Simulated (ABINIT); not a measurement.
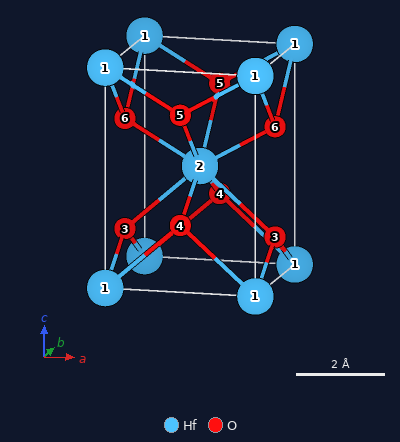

**Figure 1.** The structure (ball-and-stick view of the cell of the calculation, seen slightly off an axis; atoms are numbered from 1 in the order of the input). An atom can appear more than once, as a periodic image.

## HfO2: optical-spectrum calculation (part 1 of 2)

- system: HfO2 (P4₂/nmc, 6 atoms in the cell)
- method: Kohn-Sham DFT of a periodic cell, PBE, PseudoDojo NC SR PBE v0.4.1 standard, no spin polarisation (ABINIT 10.8.3)

The structure derives from a Materials Project entry.

The input:
```
ndtset 3

pp_dirpath "./"
pseudos "Hf.upf, O.upf"

acell 3.55801933 3.55801933 5.17186121 Angstrom
rprim
     1.0000000000     0.0000000000     0.0000000000
     0.0000000000     1.0000000000     0.0000000000
     0.0000000000     0.0000000000     1.0000000000
ntypat 2
znucl 72 8
natom 6
typat 1 1 2 2 2 2
xred
            0.0            0.0            0.0
            1/2            1/2            1/2
            0.0            1/2   0.1972078800
            1/2            0.0   0.3027921200
            1/2            0.0   0.8027921200
            0.0            1/2   0.6972078800

ecut 35.0

ngkpt 8 8 6
nshiftk 1
shiftk 0.5 0.5 0.5
istwfk *1

ixc 11

occopt 1

nstep 80
diemac 6.0

iomode 3
prteig 0
prtebands 0

nband1 24
tolvrs1 1.0e-12
prtden1 1
prtwf1 0
kptopt1 1

iscf2 -2
getden2 1
nband2 40
nbdbuf2 4
tolwfr2 1.0e-12
nstep2 120
prtden2 0
kptopt2 1

optdriver3 8
wfk_task3 "wfk_optics_fullbz"
getwfk3 2
nband3 36
kptopt3 1
prtevk3 1
inclvkb3 2
```

File optic.abi:
```
&FILES
 ddkfile_1 = 'runo_DS3_1_EVK.nc',
 ddkfile_2 = 'runo_DS3_2_EVK.nc',
 ddkfile_3 = 'runo_DS3_3_EVK.nc',
 wfkfile = 'runo_DS3_WFK.nc'
/
&PARAMETERS
 broadening = 0.005512,
 domega = 0.002,
 maxomega = 0.8,
 scissor = 0.036749,
 tolerance = 0.002
/
&COMPUTATIONS
 num_lin_comp = 2,
 lin_comp = 11,33,
 num_nonlin_comp = 0
/
```

Run as:
```bash
abinit run.abi > log 2>&1
optic optic.abi > optic.log 2>&1
```

Log:
```
.Version 10.8.3 of ABINIT
 DATASET    1 : space group P4_2/n m c (#137); Bravais tP (primitive tetrag.)
================================================================================
 Values of the parameters that define the memory need for DATASET  1.
     intxc =       0    ionmov =       0      iscf =       7    lmnmax =       8
     lnmax =       8     mgfft =      54  mpssoang =       4    mqgrid =    3001
     natom =       6  nloc_mem =       1    nspden =       1   nspinor =       1
    nsppol =       1      nsym =      16    n1xccc =    2501    ntypat =       2
    occopt =       1   xclevel =       2
       mpw =        4398          nfft =       69984          nkpt =          30
================================================================================
================================================================================

 DATASET    2 : space group P4_2/n m c (#137); Bravais tP (primitive tetrag.)
================================================================================
 Values of the parameters that define the memory need for DATASET  2.
     intxc =       0    ionmov =       0      iscf =      -2    lmnmax =       8
     lnmax =       8     mgfft =      54  mpssoang =       4    mqgrid =    3001
     natom =       6  nloc_mem =       1    nspden =       1   nspinor =       1
    nsppol =       1      nsym =      16    n1xccc =    2501    ntypat =       2
    occopt =       1   xclevel =       2
       mpw =        4398          nfft =       69984          nkpt =          30
================================================================================
================================================================================

 DATASET    3 : space group P4_2/n m c (#137); Bravais tP (primitive tetrag.)
================================================================================
 Values of the parameters that define the memory need for DATASET  3.
     intxc =       0    ionmov =       0      iscf =       7    lmnmax =       8
     lnmax =       8     mgfft =      54  mpssoang =       4    mqgrid =    3001
     natom =       6  nloc_mem =       1    nspden =       1   nspinor =       1
    nsppol =       1      nsym =      16    n1xccc =    2501    ntypat =       2
    occopt =       1   xclevel =       2
       mpw =        4398          nfft =       69984          nkpt =          30
================================================================================
================================================================================

--------------------------------------------------------------------------------
------------- Echo of variables that govern the present computation ------------
--------------------------------------------------------------------------------
 -outvars: echo values of preprocessed input variables --------
            acell      6.7236820844E+00  6.7236820844E+00  9.7734012481E+00 Bohr
              amu      1.78490000E+02  1.59994000E+01
           diemac      6.00000000E+00
             ecut      3.50000000E+01 Hartree
           getden1          0
           getden2          1
           getden3          0
           getwfk1          0
           getwfk2          0
           getwfk3          2
             iscf1          7
             iscf2         -2
             iscf3          7
              ixc          11
           jdtset        1    2    3
         kptrlatt        8    0    0      0    8    0      0    0    6
          kptrlen      5.37894567E+01
            natom           6
            nband1         24
            nband2         40
            nband3         36
           nbdbuf1          0
           nbdbuf2          4
           nbdbuf3          0
           ndtset           3
            ngfft          36      36      54
             nkpt          30
            nstep1         80
            nstep2        120
            nstep3         80
             nsym          16
           ntypat           2
        optdriver1          0
        optdriver2          0
        optdriver3          8
           prtden1          1
           prtden2          0
           prtden3          1
        prtebands           0
           prteig           0
           prtevk1          0
           prtevk2          0
           prtevk3          1
            prtwf1          0
            prtwf2          1
            prtwf3          1
           shiftk      5.00000000E-01  5.00000000E-01  5.00000000E-01
          spgroup         137
           tolvrs1     1.00000000E-12
           tolvrs2     0.00000000E+00
           tolvrs3     0.00000000E+00
           tolwfr1     0.00000000E+00
           tolwfr2     1.00000000E-12
           tolwfr3     0.00000000E+00
            typat      1  1  2  2  2  2
         wfk_task1          0
         wfk_task2          0
         wfk_task3          7
           xangst      0.0000000000E+00  0.0000000000E+00  0.0000000000E+00
                       1.7790096650E+00  1.7790096650E+00  2.5859306050E+00
                       0.0000000000E+00  1.7790096650E+00  1.0199317849E+00
                       1.7790096650E+00  0.0000000000E+00  1.5659988201E+00
                       1.7790096650E+00  0.0000000000E+00  4.1519294251E+00
                       0.0000000000E+00  1.7790096650E+00  3.6058623899E+00
            xcart      0.0000000000E+00  0.0000000000E+00  0.0000000000E+00
                       3.3618410422E+00  3.3618410422E+00  4.8867006241E+00
                       0.0000000000E+00  3.3618410422E+00  1.9273917405E+00
                       3.3618410422E+00  0.0000000000E+00  2.9593088835E+00
                       3.3618410422E+00  0.0000000000E+00  7.8460095076E+00
                       0.0000000000E+00  3.3618410422E+00  6.8140923646E+00
             xred      0.0000000000E+00  0.0000000000E+00  0.0000000000E+00
                       5.0000000000E-01  5.0000000000E-01  5.0000000000E-01
                       0.0000000000E+00  5.0000000000E-01  1.9720788000E-01
                       5.0000000000E-01  0.0000000000E+00  3.0279212000E-01
                       5.0000000000E-01  0.0000000000E+00  8.0279212000E-01
                       0.0000000000E+00  5.0000000000E-01  6.9720788000E-01
            znucl       72.00000    8.00000

================================================================================

 chkinp: Checking input parameters for consistency, jdtset=   1.

 chkinp: Checking input parameters for consistency, jdtset=   2.

 chkinp: Checking input parameters for consistency, jdtset=   3.

================================================================================
== DATASET  1 ==================================================================

--- !DatasetInfo
iteration_state: {dtset: 1, }
dimensions: {natom: 6, nkpt: 30, mband: 24, nsppol: 1, nspinor: 1, nspden: 1, mpw: 4398, }
cutoff_energies: {ecut:  35.0, pawecutdg:  -1.0, }
electrons: {nelect:   4.80000000E+01, charge:   0.00000000E+00, occopt:   1.00000000E+00, tsmear:   1.00000000E-02, }
meta: {optdriver: 0, ionmov: 0, optcell: 0, iscf: 7, paral_kgb: 0, }
...

 Exchange-correlation functional for the present dataset will be:
  GGA: Perdew-Burke-Ernzerhof functional - ixc=11
  J.P.Perdew, K.Burke, M.Ernzerhof, PRL 77, 3865 (1996)

 Real(R)+Recip(G) space primitive vectors, cartesian coordinates (Bohr,Bohr^-1):
 R(1)=  6.7236821  0.0000000  0.0000000  G(1)=  0.1487280  0.0000000  0.0000000
 R(2)=  0.0000000  6.7236821  0.0000000  G(2)=  0.0000000  0.1487280  0.0000000
 R(3)=  0.0000000  0.0000000  9.7734012  G(3)=  0.0000000  0.0000000  0.1023185
 Unit cell volume ucvol=  4.4183495E+02 bohr^3
 Angles (23,13,12)=  9.00000000E+01  9.00000000E+01  9.00000000E+01 degrees

 getcut: wavevector=  0.0000  0.0000  0.0000  ngfft=  36  36  54
         ecut(hartree)=     35.000   => boxcut(ratio)=   2.01046

--- Pseudopotential description ------------------------------------------------
- pspini: atom type   1  psp file is ./Hf.upf
  72.00000  12.00000  171031                  znucl, zion, pspdat
12 -101130 3 -1 1656                          pspcod,pspxc,lmax,lloc,mmax
     nproj     2     2     2     2

- pspini: atom type   2  psp file is ./O.upf
   8.00000   6.00000  171031                  znucl, zion, pspdat
12 -101130 2 -1 936                           pspcod,pspxc,lmax,lloc,mmax
     nproj     2     2     1     0

   3.29617951E+03                                ecore*ucvol(ha*bohr**3)
--------------------------------------------------------------------------------

================================================================================

--- !BeginCycle
iteration_state: {dtset: 1, }
solver: {iscf: 7, nstep: 80, nline: 4, wfoptalg: 0, }
tolerances: {tolvrs: 1.00E-12, }
...

     iter   Etot(hartree)      deltaE(h)  residm     vres2
 ETOT  1  -178.82651615963    -1.788E+02 3.286E-01 1.024E+03
 ETOT  2  -178.64183439976     1.847E-01 4.726E-03 1.683E+03
 ETOT  3  -179.39905557608    -7.572E-01 3.519E-03 4.459E+01
 ETOT  4  -179.41332109907    -1.427E-02 3.892E-05 5.319E+00
 ETOT  5  -179.41525409401    -1.933E-03 6.170E-06 6.694E-03
 ETOT  6  -179.41525860249    -4.508E-06 9.147E-08 1.164E-04
 ETOT  7  -179.41525863160    -2.911E-08 1.000E-09 8.747E-06
 ETOT  8  -179.41525863529    -3.689E-09 1.069E-10 3.696E-07
 ETOT  9  -179.41525863536    -7.296E-11 3.762E-12 2.425E-08
 ETOT 10  -179.41525863536    -3.638E-12 7.069E-14 1.267E-09
 ETOT 11  -179.41525863537    -1.961E-12 4.930E-15 1.778E-12
 ETOT 12  -179.41525863537    -6.537E-13 1.691E-16 6.819E-14

 At SCF step   12       vres2   =  6.82E-14 < tolvrs=  1.00E-12 =>converged.

 Cartesian components of stress tensor (hartree/bohr^3)
  sigma(1 1)= -2.01390319E-04  sigma(3 2)=  0.00000000E+00
  sigma(2 2)= -2.01390319E-04  sigma(3 1)=  0.00000000E+00
  sigma(3 3)= -1.81714451E-04  sigma(2 1)=  0.00000000E+00

--- !ResultsGS
iteration_state: {dtset: 1, }
comment   : Summary of ground state results
lattice_vectors:
- [  6.7236821,   0.0000000,   0.0000000, ]
- [  0.0000000,   6.7236821,   0.0000000, ]
- [  0.0000000,   0.0000000,   9.7734012, ]
lattice_lengths: [   6.72368,    6.72368,    9.77340, ]
lattice_angles: [ 90.000,  90.000,  90.000, ] # degrees, (23, 13, 12)
lattice_volume:   4.4183495E+02
convergence: {deltae: -6.537E-13, res2:  6.819E-14, residm:  1.691E-16, diffor: null, }
etotal    :  -1.79415259E+02
entropy   :   0.00000000E+00
fermie    :   2.67023667E-01
cartesian_stress_tensor: # hartree/bohr^3
- [ -2.01390319E-04,   0.00000000E+00,   0.00000000E+00, ]
- [  0.00000000E+00,  -2.01390319E-04,   0.00000000E+00, ]
- [  0.00000000E+00,   0.00000000E+00,  -1.81714451E-04, ]
pressure_GPa:   5.7321E+00
xred      :
- [  0.0000E+00,   0.0000E+00,   0.0000E+00, Hf]
- [  5.0000E-01,   5.0000E-01,   5.0000E-01, Hf]
- [  0.0000E+00,   5.0000E-01,   1.9721E-01,  O]
- [  5.0000E-01,   0.0000E+00,   3.0279E-01,  O]
- [  5.0000E-01,   0.0000E+00,   8.0279E-01,  O]
- [  0.0000E+00,   5.0000E-01,   6.9721E-01,  O]
cartesian_forces: # hartree/bohr
- [ -3.91085765E-32,  -0.00000000E+00,  -0.00000000E+00, ]
- [ -3.91085765E-32,  -0.00000000E+00,  -0.00000000E+00, ]
- [  1.95542882E-31,  -0.00000000E+00,   1.26181999E-03, ]
- [ -3.91085765E-32,  -0.00000000E+00,  -1.26181999E-03, ]
- [ -3.91085765E-32,  -2.34651459E-31,  -1.26181999E-03, ]
- [ -3.91085765E-32,   2.34651459E-31,   1.26181999E-03, ]
force_length_stats: {min:   3.91085765E-32, max:   1.26181999E-03, mean:   8.41213327E-04, }
...

 Integrated electronic density in atomic spheres:
```
